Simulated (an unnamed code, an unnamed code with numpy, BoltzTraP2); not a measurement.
# ZnCdSe2: band edges, effective masses and transport, part 3 of 3

Wanted: the gap, valleys, effective masses and constant-relaxation-time transport of ZnCdSe2.

unnamed code; DFT PBEsol, scalar-relativistic, plane waves, PAW.

So far, gap on the ground-state mesh (eV): step 2 (a first look on a coarse mesh) 0.510; step 3 (relaxing the structure) 0.629; step 4 (tighter thresholds) 0.629; step 6 (effective masses) 0.629. Also electron density-of-states mass at 300 K (m_e): step 7 (Boltzmann transport at constant relaxation time) 0.076.

## Step 8: BoltzTraP2

BoltzTraP2 reads the same dense bands, as an independent check.

This step: DFT PBEsol, scalar-relativistic, plane waves, PAW; rigid bands, constant relaxation time (BoltzTraP2 26.3.1).

The run is started by

```console
$ btp2 -vv -n 2 interpolate -m 8 -e -0.1 -E 0.1 boltztrap.boltztrap
$ btp2 -vv -n 2 integrate interpolation.bt2 300:1000:300
```

Numbers of over 12 decimals in the logs are rounded to 6 here.

The log of the run:

```text
[... loader messages cut ...]
INFO    │ successfully loaded a VASP calculation
INFO    │ Fermi energy: 0.279471
INFO    │ Number of independent second-order linear response tensors: 2
INFO    │ Nvalence (before BANDANA) = 64.0
INFO    │ BANDANA output
INFO    │ 27 0.104130 0.232806 True
INFO    │ 28 0.155058 0.238542 True
INFO    │ 29 0.167946 0.260821 True
INFO    │ 30 0.180329 0.267917 True
INFO    │ 31 0.208897 0.267917 True
INFO    │ 32 0.291021 0.426987 True
INFO    │ 33 0.356057 0.449373 True
INFO    │ Nvalence (after BANDANA chops off low and high lying bands) = 10.0
INFO    │ there are 580 irreducible k points in the input
INFO    │ 4640 irreducible k points have been requested
INFO    │ 12 unique rotations
INFO    │ 55680 total k points in the sphere
INFO    │ 4853 irreducible k points have been generated
INFO    │ the interpolation took 2.21 s
INFO    │ about to save the results to <dir>
INFO    │ saving the results took 0.285 s
INFO    │ successfully loaded a BT2 calculation
INFO    │ Fermi energy: 0.279471
INFO    │ sucessfully loaded interpolation.bt2
INFO    │ rebuilding the bands took 2.28 s
INFO    │ computing the DOS took 1.39 s
INFO    │ smoothing the DOS took 0.000877 s
INFO    │ Temperatures: [300. 600. 900.]
INFO    │ Fermi level from DFT: 0.279471
INFO    │ Refined Fermi level: 0.279522
INFO    │ Intrinsic chemical potential for each T: [0.27952199 0.27952199 0.28584021]
INFO    │ Chemical potentials: [0.13049544 0.13097005 0.13144466 0.13191926 0.13239387 0.13286848
INFO    │  ...
INFO    │ computing the FD moments took 0.309 s
INFO    │ trace output file: interpolation.trace
INFO    │ conductivity/seebeck output file: interpolation.condtens
INFO    │ Hall coefficient output file: interpolation.halltens
INFO    │ JSON output file: interpolation.btj
```

Wall time 11 s (2 threads of Intel Xeon Platinum 8259CL at 2.50GHz (Skylake/Cascade Lake), shared host); peak memory 1.3 GiB.

Resolved: 1.6 or more steps of the interpolation mesh to the thermal or Fermi wavevector, and some 400 points in the thermal shell; interpolated between the rows of .condtens and .halltens to the stated doping; y agrees with x. Transport, by row:

| T (K) | doping (cm^-3, + holes) | mu - E_VBM (eV) | S x (uV/K) | S z (uV/K) | sigma/tau x (1/(Ω m s)) | sigma/tau z (1/(Ω m s)) | kappa_e/tau x (W/(m K s)) | kappa_e/tau z (W/(m K s)) | R_H xyz, B along z (cm³/C) | resolved by the mesh |
| --- | --- | --- | --- | --- | --- | --- | --- | --- | --- | --- |
| 300 | -1.00e21 | 2.071 | -9.4 | -9.1 | 6.70e19 | 4.86e19 | 5.05e14 | 3.64e14 | -0.00575 | yes |
| 300 | -3.00e20 | 1.581 | -9.2 | -14.3 | 3.00e19 | 2.68e19 | 2.27e14 | 1.98e14 | -0.0205 | yes |
| 300 | -1.00e20 | 1.233 | -23.3 | -18.1 | 1.48e19 | 1.36e19 | 1.09e14 | 9.83e13 | -0.062 | yes |
| 300 | -3.00e19 | 0.9713 | -43.5 | -34.9 | 6.28e18 | 5.80e18 | 4.59e13 | 4.19e13 | -0.211 | no |
| 300 | -1.00e19 | 0.8169 | -57.2 | -56.6 | 2.67e18 | 2.46e18 | 1.99e13 | 1.66e13 | -0.634 | no |
| 300 | -1.00e18 | 0.663 | -170 | -170.3 | 3.42e17 | 3.22e17 | 2.08e12 | 1.89e12 | -6.28 | no |
| 300 | 1.00e18 | 0.0971 | 547 | 545.2 | 5.64e16 | 1.72e16 | 2.88e11 | 1.03e11 | 8.65 | yes |
| 300 | 1.00e19 | 0.0358 | 349.1 | 348.8 | 5.66e17 | 1.72e17 | 2.92e12 | 1.04e12 | 0.854 | yes |
| 300 | 3.00e19 | 0.0035 | 256.1 | 258.4 | 1.70e18 | 5.12e17 | 9.00e12 | 3.17e12 | 0.276 | yes |
| 300 | 1.00e20 | -0.0405 | 160.4 | 168.6 | 5.62e18 | 1.68e18 | 3.15e13 | 1.11e13 | 0.0753 | yes |
| 300 | 3.00e20 | -0.1006 | 89.2 | 108.5 | 1.54e19 | 4.92e18 | 9.87e13 | 3.62e13 | 0.0212 | yes |
| 300 | 1.00e21 | -0.2079 | 52.5 | 74.3 | 4.02e19 | 1.76e19 | 2.91e14 | 1.27e14 | 0.00531 | yes |
| 600 | -1.00e21 | 2.062 | -25.3 | -23.2 | 6.73e19 | 4.95e19 | 1.03e15 | 8.23e14 | -0.00561 | yes |
| 600 | -3.00e20 | 1.574 | -25.7 | -23.8 | 3.02e19 | 2.68e19 | 4.44e14 | 3.89e14 | -0.0203 | yes |
| 600 | -1.00e20 | 1.224 | -37 | -37.1 | 1.46e19 | 1.34e19 | 2.10e14 | 1.92e14 | -0.0625 | yes |
| 600 | -3.00e19 | 0.9585 | -63.6 | -64.3 | 6.18e18 | 5.64e18 | 8.54e13 | 7.73e13 | -0.212 | yes |
| 600 | -1.00e19 | 0.8 | -105.5 | -106.4 | 2.58e18 | 2.31e18 | 3.24e13 | 2.96e13 | -0.629 | no |
| 600 | -1.00e18 | 0.6137 | -265.9 | -260.1 | 3.03e17 | 2.81e17 | 3.43e12 | 3.22e12 | -6.35 | no |
| 600 | 1.00e18 | 0.2543 | 625.4 | 633.4 | 5.08e16 | 1.74e16 | 1.01e12 | 6.87e11 | 6.86 | yes |
| 600 | 1.00e19 | 0.1342 | 438.2 | 465.4 | 5.03e17 | 1.70e17 | 5.45e12 | 2.43e12 | 0.72 | yes |
| 600 | 3.00e19 | 0.0751 | 344.9 | 373 | 1.50e18 | 5.09e17 | 1.63e13 | 7.21e12 | 0.237 | yes |
| 600 | 1.00e20 | 0.0049 | 245.7 | 275.9 | 4.89e18 | 1.70e18 | 5.48e13 | 2.42e13 | 0.0686 | yes |
| 600 | 3.00e20 | -0.0726 | 164.3 | 197.6 | 1.38e19 | 5.12e18 | 1.65e14 | 7.31e13 | 0.0211 | yes |
| 600 | 1.00e21 | -0.1919 | 98.9 | 127.3 | 3.90e19 | 1.79e19 | 5.06e14 | 2.40e14 | 0.00559 | yes |
| 900 | -1.00e21 | 2.044 | -41.1 | -42.8 | 6.70e19 | 5.10e19 | 1.62e15 | 1.39e15 | -0.00553 | yes |
| 900 | -3.00e20 | 1.562 | -39.4 | -35.2 | 3.00e19 | 2.64e19 | 6.62e14 | 5.70e14 | -0.0205 | yes |
| 900 | -1.00e20 | 1.21 | -55.9 | -55.3 | 1.44e19 | 1.31e19 | 3.04e14 | 2.74e14 | -0.0635 | yes |
| 900 | -3.00e19 | 0.9387 | -93.1 | -94 | 5.93e18 | 5.39e18 | 1.17e14 | 1.06e14 | -0.215 | yes |
| 900 | -1.00e19 | 0.7706 | -149.2 | -150.3 | 2.39e18 | 2.15e18 | 4.40e13 | 3.98e13 | -0.644 | no |
| 900 | -1.00e18 | 0.5578 | -275.8 | -290.8 | 3.37e17 | 3.02e17 | 1.62e13 | 9.68e12 | -5.01 | no |
| 900 | 1.00e18 | 0.4212 | 78.5 | -126.7 | 1.17e17 | 7.85e16 | 3.51e13 | 2.03e13 | -6.87 | yes |
| 900 | 1.00e19 | 0.2577 | 479.2 | 490.7 | 4.52e17 | 1.82e17 | 1.60e13 | 1.19e13 | 0.575 | yes |
| 900 | 3.00e19 | 0.1711 | 402.8 | 437.5 | 1.32e18 | 5.27e17 | 2.45e13 | 1.34e13 | 0.218 | yes |
| 900 | 1.00e20 | 0.0721 | 304 | 341.5 | 4.34e18 | 1.75e18 | 7.23e13 | 3.59e13 | 0.0651 | yes |
| 900 | 3.00e20 | -0.0283 | 217.6 | 254.7 | 1.25e19 | 5.31e18 | 2.12e14 | 1.05e14 | 0.0208 | yes |
| 900 | 1.00e21 | -0.1675 | 136.7 | 168 | 3.72e19 | 1.83e19 | 6.62e14 | 3.48e14 | 0.00574 | yes |

Where its mesh resolves the carriers it lies within 4 µV/K of the own sums, in the mean over directions.

## Step 9: Transport again, with the gap or the interpolation changed

Another number of star functions tests whether the interpolation has settled.

This step: DFT PBEsol, scalar-relativistic, plane waves, PAW (unnamed code with numpy post-processing).

This step gave:

| Item | Value |
| --- | --- |
| electron density-of-states mass at 300 K | 0.0748 m_e, all valleys; rough where light |

Mean of the diagonal. Table of Seebeck coefficient by n-type doping:

| n-type doping (cm^-3) | 300 K (μV/K) | 600 K (μV/K) | 900 K (μV/K) |
| --- | --- | --- | --- |
| 1.0e17 | - | -429 | -257 |
| 1.0e18 | - | -263 | -280 |
| 3.0e18 | -104 | -180 | -229 |
| 1.0e19 | -55.8 | -107 | -150 |
| 3.0e19 | -31 | -62.6 | -93.1 |
| 1.0e20 | -18.4 | -36.9 | -55.7 |
| 3.0e20 | -12.3 | -25 | - |
| 1.0e21 | - | - | - |

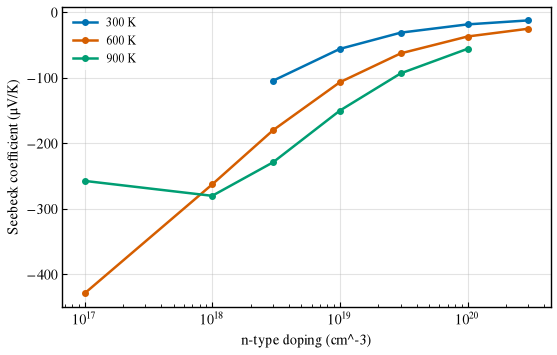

Seebeck coefficient against n-type doping.

Mean of the diagonal. Seebeck coefficient against p-type doping:

| p-type doping (cm^-3) | 300 K (μV/K) | 600 K (μV/K) | 900 K (μV/K) |
| --- | --- | --- | --- |
| 1.0e17 | 744 | 161 | -230 |
| 1.0e18 | 546 | 629 | 9.1 |
| 3.0e18 | 452 | 549 | 381 |
| 1.0e19 | 349 | 448 | 484 |
| 3.0e19 | 257 | 355 | 415 |
| 1.0e20 | 163 | 256 | 317 |
| 3.0e20 | 96 | 176 | 230 |
| 1.0e21 | 59.4 | 108 | 147 |

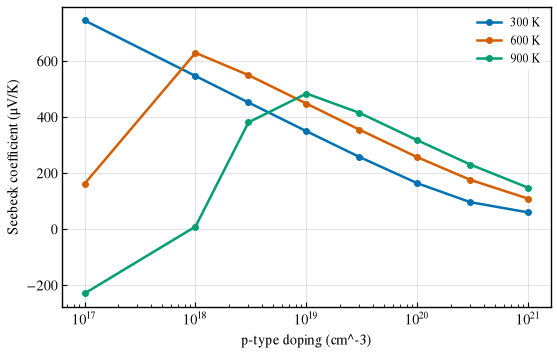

Seebeck coefficient, plotted against p-type doping.

The hot, lightly doped rows show conduction by both carriers. Its onset is set by the gap, which a semilocal level does not get right.

Settings: bands on 18×18×18 points, 7657 star functions (12 a point), sums on 120×120×120; no shift of the gap.

For p-type 1e18 cm⁻³ at 900 K the Seebeck coefficient goes from 8 to 9 µV/K.

## Step 10: Summary of results

* gap: 0.629 eV, direct
* valence-band maximum: Γ
* conduction-band minimum: Γ
* electron masses (mₑ): 0.0635, 0.0635, 0.0738
* hole masses along [100], from the top branch down (mₑ): 0.92, 0.0628
* hole masses along [001], from the top branch down (mₑ): 1.49, 1.49
* Seebeck coefficient at 300 K, n-type 1e19 cm⁻³ (x, y, z): -56, -56, -55 µV/K
* Seebeck coefficient at 300 K, p-type 1e19 cm⁻³ (x, y, z): 349, 349, 349 µV/K

In words: ZnCdSe2 has a direct gap of 0.63 eV at this level, from Γ to Γ, with conductivity masses of 0.067 mₑ (from the curvature) for electrons and 0.65 mₑ (thermal average) for holes. It turns non-parabolic quickly (1.4 per eV), so the mass rises with filling. The valence top is 2-fold degenerate, so holes have several branches whose masses depend on direction. At 1e20 cm⁻³ and 300 K the power factor over τ is larger for holes, by a factor of 23; equal relaxation times are assumed, which favours heavy bands. At low doping and high temperature, carriers excited across this gap cut the Seebeck coefficient and raise the Lorenz number. BoltzTraP2 and the finer own interpolation differ by 0 µV/K in the median over 25 shared points, 3 at most. Between 1e17 and 1e18 cm⁻³ the Seebeck coefficient of holes falls by 198 µV/K, the (k/e) ln 10 = 198 µV/K a decade of a non-degenerate gas. The Lorenz number goes from 1.77 there (1.86 for one parabolic band at constant τ) to 2.41 at 1e21 cm⁻³, near the degenerate limit of 2.44, in 1e-8 V²/K². Semilocal functionals usually give gaps that are too small, and light masses that are too light along with them. Spin–orbit coupling is left out, which can shift and split bands of the heavier elements.

[Launcher and loader lines and one remark on files are left out of these logs.]

[Logs are printed without paths, hosts, clocks, repeated set-up lines and the standing remarks that a program may print on its own settings, such as how far it seeks lower states.]

[Hosts, paths, dates, database ids (printed as entryN), source tags and the programs' standing remarks are cut or masked in the printed files.]
